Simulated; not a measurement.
# Monte Carlo simulation of the spins in ReCl₆

ReCl₆ in the trigonal space group R3̄, a = 6.096 Å and c = 16.656 Å. Classical Heisenberg spins (512 of them), simulated by Monte Carlo with exchange couplings computed with PBEsol with a Hubbard term (U − J = 1.2 eV on Re, a chosen value on which the result depends).

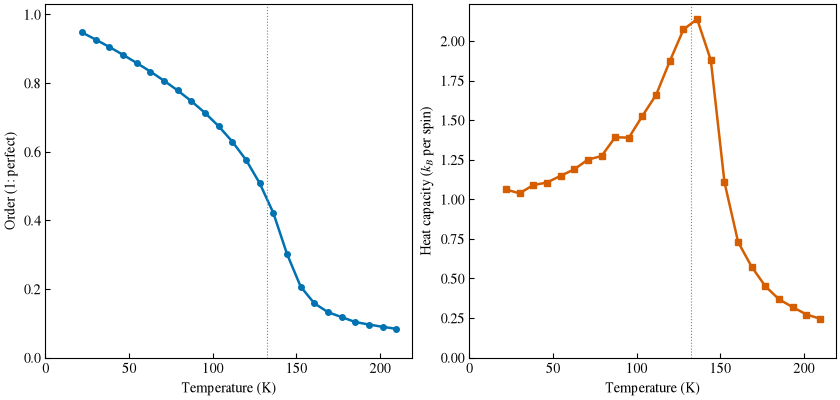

The heat capacity peaks near 133 K, where the ferromagnetic order breaks down; the grid of temperatures makes this uncertain by some 8 K. Mean-field theory with the same couplings puts the transition at 182 K, about 40 % higher, because it leaves out the fluctuations of neighbouring spins. Couplings and temperature belong to the order that was computed; the real material may order differently. Above the peak a little order remains because the simulated piece of crystal is finite, and the scatter of the points is statistical. Towards low temperature the heat capacity tends to one k_B per spin, not to zero: the spins are classical vectors.

Whether ReCl₆ takes this structure at room conditions isn't tested here.

Run time: 2.2 min on 4 threads of Arm Neoverse V1, shared host (SCF, exchange couplings and bands, from a saved state, PBEsol+U, spin-polarised, ReCl6, 7 atoms, k-mesh 6×6×6, cutoff 420 eV). The earlier runs whose files it reads are not counted.
